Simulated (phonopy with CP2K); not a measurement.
# CuI: zone-centre modes as displacements

CuI (space group P4/nmm, No. 129). Drawn is one of the zone-centre modes. The arrows give direction and relative size of each atom's displacement. Modes computed with LDA in CP2K and phonopy by finite displacements in a 1 × 1 × 1 supercell (6 × 6 × 4 k-points for the unit cell).

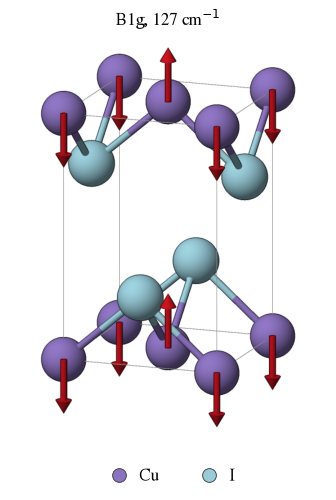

The B1g mode at 127 cm⁻¹: only Cu atoms move.

CuI normally takes another structure (F4̄3m).

Run time: 1.7 min on 4 threads of Arm Neoverse V1, shared host (CP2K, forces on displaced supercells, LDA, CuI, 4 atoms, k-mesh 6×6×4, basis DZVP-MOLOPT-SR-GTH, supercell 1×1×1).
